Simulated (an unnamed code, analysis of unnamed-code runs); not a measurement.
# V_Li-O_Cl in LiCl (Fm-3m), charge +1, part 2 of 2

Aim: the structure, spin and electronic states of V_Li-O_Cl in LiCl (Fm-3m) with charge +1. The model is a cell of 54 host atoms with 1 site emptied and 1 O put on a site of the host.

unnamed code; plane-wave PAW DFT, PBE; relaxation and single points of a defect supercell at fixed charge in a uniform background.

So far: The structure; Geometry, PBE.

## (2) Geometry, PBE (continued)

Level of this step: plane-wave PAW DFT, PBE; relaxation of all atoms of a defect supercell at fixed charge in a uniform background; PAW set soft_1 (unnamed code).

Relaxation path:

```csv
step,energy less that of the first step (eV),largest force component (eV/Å)
1,0.0000,0.2323
2,-0.1811,0.1801
3,-0.2499,0.2133
4,-0.4094,0.2569
5,-0.5460,0.2317
6,-0.6079,0.0630
7,-0.6115,0.0225
8,-0.6120,0.0041
```

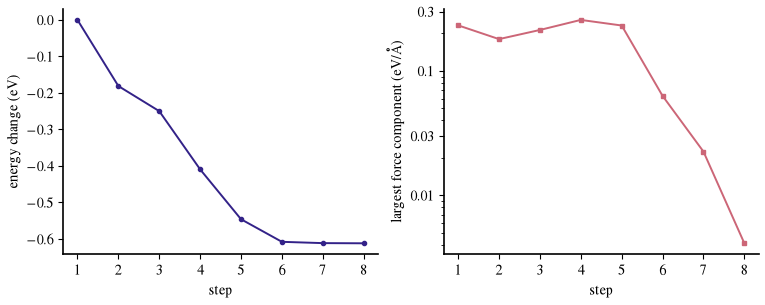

Energy and largest force along the relaxation.

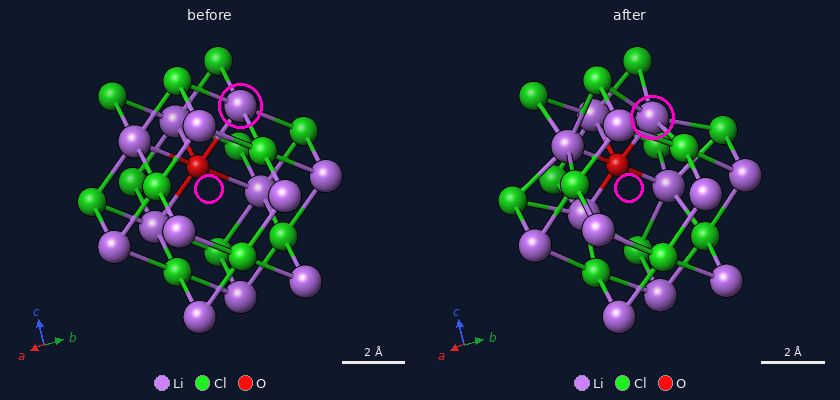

Before and after: the atoms that start within 5 Å of the centre. Li35, which moves most, is ringed if it is among them. A ring with no atom in it marks the empty centre.

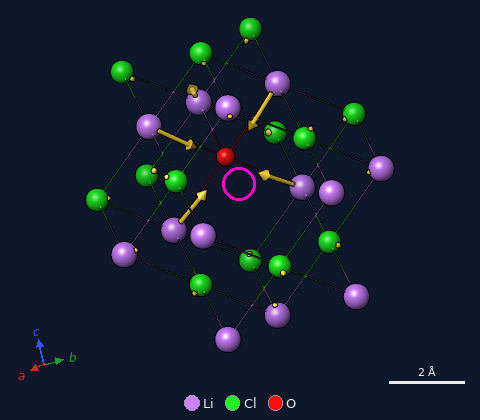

Displacements in the relaxation from the typed sites near the centre, exaggerated, the mean shift taken out; the longest in the cell stands for 0.54 Å. A ring marks the centre wherever it is empty.

The atoms that moved most (Å, from the sites as typed, ahead of the random displacement, the mean shift of all atoms taken out):

```csv
atom,dx,dy,dz,length
Li35,-0.533,-0.002,0.054,0.536
Li47,-0.001,-0.533,0.054,0.536
Li45,0.530,-0.002,0.056,0.533
Li33,-0.002,0.528,0.056,0.531
Li29,0.000,0.000,-0.247,0.247
Cl12,-0.068,0.000,0.039,0.078
Cl24,0.000,-0.067,0.039,0.077
Cl22,0.067,0.000,0.037,0.076
```

The largest force component ends at 0.0041 eV/Å, within the tolerance of 0.01 eV/Å. The energy fell by 0.61 eV, counted from the randomly displaced start.

The atoms nearest to the centre after the run:

| atom | distance (Å) |
| --- | --- |
| O28 | 1.311 |
| Li35 | 2.381 |
| Li47 | 2.387 |
| Li33 | 2.388 |
| Li45 | 2.392 |
| Cl34 | 2.927 |
| Cl32 | 2.931 |
| Cl46 | 2.932 |
| Cl44 | 2.937 |

## (3) Single point

Defect states can disperse in a cell of this size, so the energy is taken again at a 2×2×2 shifted mesh, on the relaxed structure. This run also reports how far each state near the gap is spread, and the spin density at the nuclei.

The sampling is now a 2×2×2 shifted mesh.

qp1_M1.point/input.yaml reads:

```yaml
crystal:
  checkpoint: "../qp1_M1.relax_smeared.run"
  host: checkpoint
total_charge: 1
basis:
  ecutwfc: 420
  xc_grid: 2
hamiltonian:
  xc: pbe
  pseudopotentials: { kind: paw, paw: { folder: soft_1 } }
kpoints:
  mp_grid: { grid: [2, 2, 2], shift: [0.5, 0.5, 0.5] }
magnetization:
  spin_polarized: true
  initial_magnetization: 1
  spin_locking: { lock_magnetization: hard }
scf:
  occupations: { method: fermi_dirac, width: 0.01 }
  max_iter: 60
output:
  forces: true
  eigenvalues: true
  charged_corrections:
    epsilon: 3.15
    static_epsilon: 9.35
    defect_position: [0.583333, 0.583333, 0.416667]
  eigenstates: { localisation: true }
  populations: true
  efg: {}
checkpoint:
  read: "../qp1_M1.relax_smeared.run"
  write: "../qp1_M1.point.run"
  compress: false
  write_wavefunctions: false
  write_every: 100000
```

Started as:

```bash
$ dft run input.yaml --threads 4 --pin off --max-ram 7536MiB --backend cpu --events-out ev --progress --plain --runs-dir out
```

Numbers of over 12 decimals in the logs are rounded to 6 here.

What it wrote:

```text
[...]
crystal.checkpoint: the structure is that of <dir>, a `relax` run, at its step 8: its result, under pbe at a charge of 1 e; 53 atoms read, 0 with a starting moment; crystal.structure_sha256 for this input is
[...]
Crystal: 53 atoms, lattice volume = 921.567 Å³
Basis set: ecut = 420 eV, 18053 PW (Γ), exchange–correlation on 150×150×150 points (8 copies of the dense FFT grid, shifted against one another)
Bands: 186, of which v1, the nominal top of the filled ones, is band 133 counted from 1 (132 counted from 0)
Symmetry: 1 space group operations
[...]
k-points: 4 of 8 (time reversal used)
[...]
Stability of the state it starts from, as read at its close in the collinear treatment: not read negative (Ritz values of 1 − χ₀K, real part plus size of imaginary part, from 0.96 to 1.1, by its mixing steps under no symmetry); [...]
Starting moments: Σ|m| = 1 μB on 53 of 53 sites; this step starts from the density that it was given
[...]
iter 1 solved again at ethr=1.50e-5 eV; its pass at ethr=3.10e-3 eV (dr2=3.97e-2 eV) is discarded
[...]
SCF iter  11: F=-34046.802701 eV  HF=-34046.802701 eV  |F-HF|=2.97e-8  |Δ(HF+E_count)|=   1.06e-8  Δρ=1.00e-6 (↑4.95e-7 ↓1.00e-6)  dr2=5.25e-8  dr2_m=1.92e-9  M=1.000 μB ∫|m|=2.943 μB  ethr=3.77e-11  ⟨swp⟩=23.9  Hψ=9654  notcnv=0
SCF 1 converged in 11 iterations: F = -34046.802701 eV  dr2 = 5.25e-8
[...]
SCF converged after 11 iterations
[...]
Magnetization: 1.0000 μB (133.0000 up, 132.0000 down)
Absolute magnetization: 2.9420 μB (∫|ρ↑−ρ↓|, with the PAW one-centre terms)
[...]
Per-site moments (μB) at R_I (Å): [(0.00293888, 1.035432), (0.051963, 1.056648), (8.182662429068795e-5, 1.056648), [... 50 left out ...]
Free energy (F): -34046.802701 eV
[...]
Internal energy: -34046.795347 eV  (E = F + TS)
E sigma→0 (E₀):  -34046.799024 eV
Entropy (-TS):   -0.007354 eV (-0.139 meV/atom)
Fermi energy:    1.278183 (↑ 1.778810, ↓ 1.275960) eV
[...]
--- Forces (eV/Å), atoms counted from 1 ---
  atom   1  Li    -0.00055363    -0.00192008     0.02107486
  atom   2  Cl    -0.00549265    -0.00498182    -0.00182700
  [... 18 atoms left out ...]
  atom  21  Li     0.00304632     0.00482455     0.00668834
  [... 6 atoms left out ...]
  atom  28  O     -0.00115900    -0.00146466     0.00990028
  [... 3 atoms left out ...]
  atom  32  Cl     0.00441003     0.02597417    -0.01570944
  atom  33  Li     0.01253733    -0.02009146     0.00044624
  atom  34  Cl    -0.03147504     0.00260510    -0.01565976
  atom  35  Li     0.02214907    -0.00490239    -0.00261921
  [... 8 atoms left out ...]
  atom  44  Cl     0.02551693     0.00478641    -0.01467809
  atom  45  Li    -0.02191054     0.01252815     0.00014310
  atom  46  Cl     0.00221074    -0.03080514    -0.01570165
  atom  47  Li    -0.00488934     0.02131052    -0.00231588
  [... 6 atoms left out ...]
  max |Σ_I F_I| component: 1.91e-5 eV/Å
--- PAW observables at the nuclei: V_zz in 10²¹ V/m², potentials from the cell's mean, atoms counted from 1 ---
  [... 40 lines on atoms farther from the defect left out ...]
  atom  21  Li V_zz =    -0.002836   η = 0.3847   by run symmetry: allowed
            electrostatic potential = -164.919382 V   contact ρ = 94.304628 e/Å³   contact ρ_s (e/Å³): all electrons -0.002900, valence -0.002858
  [... 12 lines on atoms farther from the defect left out ...]
  atom  28  O  V_zz =   +25.292952   η = 0.0009   by run symmetry: allowed
[...]
atom  32  Cl V_zz =    +1.126608   η = 0.5380   by run symmetry: allowed
[...]
atom  33  Li V_zz =    -0.114386   η = 0.0443   by run symmetry: allowed
[...]
atom  34  Cl V_zz =    +1.947685   η = 0.4948   by run symmetry: allowed
[...]
atom  35  Li V_zz =    -0.114701   η = 0.0334   by run symmetry: allowed
[...]
atom  44  Cl V_zz =    +1.180857   η = 0.5006   by run symmetry: allowed
[...]
atom  45  Li V_zz =    -0.114978   η = 0.0412   by run symmetry: allowed
[...]
atom  46  Cl V_zz =    +1.930806   η = 0.4927   by run symmetry: allowed
[...]
atom  47  Li V_zz =    -0.114172   η = 0.0300   by run symmetry: allowed
[...]
--- Charged-cell corrections in eV (Makov–Payne, q = +1.000 e, ε = 3.150 of the electrons, 9.350 with the ions) ---
[...]
E_corr1          = +0.678384  (monopole, q²α_M/2εL)
  F Makov-Payne    = n/a  (the rows are of the electrons' constant alone; dft place-levels tells what screens the charge)
[...]
--- Band table (eV; the first three rows and the last of 8) ---
[...]
[... further k-points left out ...]
--- Löwdin populations: 53 sites ---
  site symbol       q [e]    m [muB]
     0     Li      2.3288    -0.0029
     1     Cl      7.5722     0.0627
  [... 18 atoms left out ...]
    20     Li      2.3173    -0.0011
  [... 6 atoms left out ...]
    27      O      6.7463    -0.9364
  [... 3 atoms left out ...]
    31     Cl      7.5376     0.1071
    32     Li      2.2948     0.0019
    33     Cl      7.5305     0.1174
    34     Li      2.2947     0.0019
  [... 8 atoms left out ...]
    43     Cl      7.5367     0.1085
    44     Li      2.2948     0.0019
    45     Cl      7.5306     0.1174
    46     Li      2.2948     0.0019
  [... 6 atoms left out ...]
  spilling = 0.005586 (of n_electrons = 265.000000)
```

Wall time 2.2 min (4 threads of Arm Neoverse V1, shared host); peak memory 3.5 GiB.

In the SCF lines HF is the Harris–Foulkes energy and dr2 the Hartree energy of the density residual, in eV; the loop may stop once dr2 is under the threshold and the program's other checks hold. Hψ counts applications of the Hamiltonian.

Under PBE at a 2×2×2 shifted mesh the largest force component on this structure is 0.05 eV/Å.

States next to the filling edge at the first k-point, on the run's own zero (eigenstates.tsv). The participation number counts the atoms that a state is spread over, of 53; bands count from 0.

| spin | band | energy (eV) | occupation | participation | largest share on | share |
| --- | --- | --- | --- | --- | --- | --- |
| down | 125 | 1.127 | 1.00 | 23.3 | Cl4 | 0.07 |
| down | 126 | 1.130 | 1.00 | 25.4 | Cl53 | 0.06 |
| down | 127 | 1.161 | 1.00 | 22.3 | Cl48 | 0.10 |
| down | 128 | 1.168 | 1.00 | 16.6 | Cl50 | 0.12 |
| down | 129 | 1.208 | 1.00 | 23.3 | Cl44 | 0.08 |
| down | 130 | 1.235 | 0.98 | 20.7 | Cl50 | 0.10 |
| down | 131 | 1.299 | 0.09 | 16.5 | Cl38 | 0.09 |
| down | 132 | 1.355 | 0.00 | 13.7 | Cl50 | 0.18 |
| down | 133 | 1.364 | 0.00 | 22.1 | Cl42 | 0.08 |
| down | 134 | 7.805 | 0.00 | 49.5 | O28 | 0.03 |
| down | 135 | 8.272 | 0.00 | 51.7 | Li3 | 0.02 |
| up | 127 | 1.114 | 1.00 | 24.9 | O28 | 0.08 |
| up | 128 | 1.137 | 1.00 | 24.0 | Cl6 | 0.08 |
| up | 129 | 1.150 | 1.00 | 28.4 | O28 | 0.06 |
| up | 130 | 1.177 | 1.00 | 25.8 | Cl34 | 0.06 |
| up | 131 | 1.245 | 1.00 | 29.6 | Cl50 | 0.05 |
| up | 132 | 1.280 | 1.00 | 28.0 | O28 | 0.08 |
| up | 133 | 2.323 | 0.00 | 1.5 | O28 | 0.83 |
| up | 134 | 7.815 | 0.00 | 51.2 | Li33 | 0.03 |
| up | 135 | 8.269 | 0.00 | 51.6 | Li17 | 0.02 |
| up | 136 | 8.527 | 0.00 | 50.0 | Cl8 | 0.03 |
| up | 137 | 8.583 | 0.00 | 49.1 | Cl30 | 0.03 |

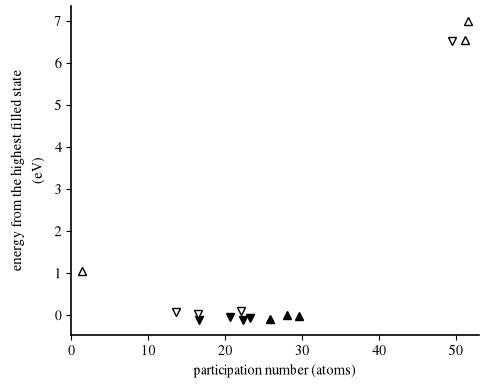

States next to the filling edge at the first k-point: energy against spread. Filled marks are occupied, open marks empty; triangles up and down are the spins.

Löwdin populations of the atoms near the centre, and their excess over far atoms of the same element, which can also hold differences between inequivalent host sites (the log counts sites from 0):

| atom | distance from the centre (Å) | electrons | excess |
| --- | --- | --- | --- |
| O28 | 1.31 | 6.746 | - |
| Li35 | 2.38 | 2.295 | -0.024 |
| Li47 | 2.39 | 2.295 | -0.024 |
| Li33 | 2.39 | 2.295 | -0.024 |
| Li45 | 2.39 | 2.295 | -0.024 |
| Cl34 | 2.93 | 7.531 | -0.033 |
| Cl32 | 2.93 | 7.538 | -0.026 |
| Cl46 | 2.93 | 7.531 | -0.033 |

The largest moments in the atoms' spheres: O28 -0.76, Cl50 0.18, Cl42 0.12, Cl18 0.12, Cl38 0.11, Cl14 0.11 μB.

From the caveats of place-levels on the PBE run of this state at a 2×2×2 shifted mesh, each cut to its opening words:

- charge +1 (1 μB): it parts from the run at its places by a charge that spreads by about 2.8 Å along one vector (1.5 Å or more is wide), by its potential at epsilon 3.15, taken [...]
- charge +1 (1 μB): its alignment with the host at atomic sites is doubtful: the cell is too small to show whether the defect's potential has decayed: take a larger one
- charge +1 (1 μB): the far atoms show a dipole or second moment of the defect's charge, for which the correction takes or leaves out 0.287 eV: further moments aren't read, and [...]
- charge +1 (1 μB): its moments are held at its close (magnetization.spin_locking), by a field of 0.002 eV a Bohr magneton, and its energy and levels are of the state that this [...]

## (4) Summary of results

- charge: +1
- total moment: 1.00 μB, locked in the input
- energy gained in the first finished relaxation of this state as set up: 0.61 eV, from the randomly displaced start
- largest displacement from the ideal sites: 0.54 Å
- atoms nearest to the centre: O 1.31, Li 2.38, Li 2.39, Li 2.39, Li 2.39, Cl 2.93, Cl 2.93, Cl 2.93, Cl 2.94 Å
- states at the filling edge: filled in part
- largest moment in an atom's sphere: -0.76 μB on O28

**Reading.** At charge +1 the cell relaxes by 0.61 eV from its start (a figure that depends in part on that start) in its first finished relaxation; after the last one (PBE) atoms stand up to 0.54 Å from the ideal sites. place-levels (PBE) holds charge +1 at 1 μB, and puts (+1/0) at -0.13 eV above the valence top, with a gap of 6.26 eV. The energy fell by 0.612 eV from the randomly displaced start; against the sites as typed, Li35 ends farthest off, by 0.54 Å, once the mean shift is taken out. Against a neutral run at the same places, place-levels reads the difference in charge as wide (2.84 Å where it is widest against the cell, wide from 1.54 Å); the carrier so read can be that of either run. Under PBE at a 2×2×2 shifted mesh, some levels at the filling edge are filled in part, under a smearing of 0.01 eV. What this leaves open: PBE makes the gap too small and tends to spread out bound carriers.

[Logs are printed without paths, hosts, clocks, repeated set-up lines and the standing remarks that a program may print on its own settings, such as how far it seeks lower states.]

[Hosts, paths, dates, database ids (printed as entryN), source tags and the programs' standing remarks are cut or masked in the printed files.]

[A defect's name tells the site on which it was built; relaxed atoms can leave that site.]

[For some hosts the program warned that the k-mesh of the response run may be too coarse for force constants and the static dielectric constant; such warnings are not shown here.]
